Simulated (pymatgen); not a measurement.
# EuAl₈Cu₄ seen with X-rays and with neutrons

EuAl₈Cu₄ (space group I4/mmm, No. 139), with a = 8.789 Å and c = 5.112 Å (computed by DFT). The two patterns below are simulations from the same structure, for Co Kα radiation (1.7903 Å) and neutrons of 1 Å (without magnetic scattering). The axis Q = 4π sin θ/λ doesn’t depend on the wavelength, so lines of the same planes stand at the same place.

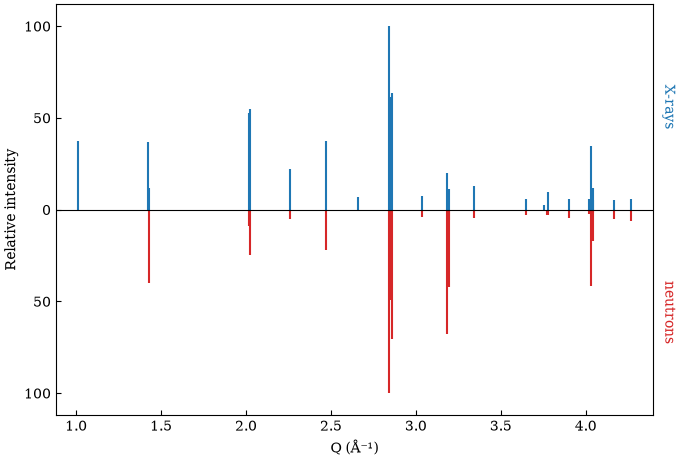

(202), at d = 2.209 Å, is the strongest line with both in the range shown. (222) goes from 20 % with X-rays to 68 % with neutrons. (211) goes from 53 % with X-rays to 9 % with neutrons. X-rays scatter from electrons, so Eu with 63 of them outweighs Al with 13, and the atoms' scattering falls off towards high Q. Neutrons scatter from nuclei, without such a fall-off, and with scattering lengths that have nothing to do with the number of electrons: 7.2 fm for Eu, 7.7 fm for Cu and 3.4 fm for Al. The X-ray pattern was computed with B factors of 0.8 to 1.4 Å², the neutron pattern with B factors of 0.9 to 1.8 Å². Both patterns are scaled to their strongest line in the range shown; lines under about 2 % are missing. The structure is taken as given: this run doesn't tell whether it is the form that the compound takes at room conditions.

Wall times of the underlying runs (pymatgen, EuAl8Cu4), all on 1 thread of Arm Neoverse V2, shared host:

| run | wall time |
| --- | --- |
| X-ray powder pattern | 1.6 s |
| neutron powder pattern | 1.5 s |
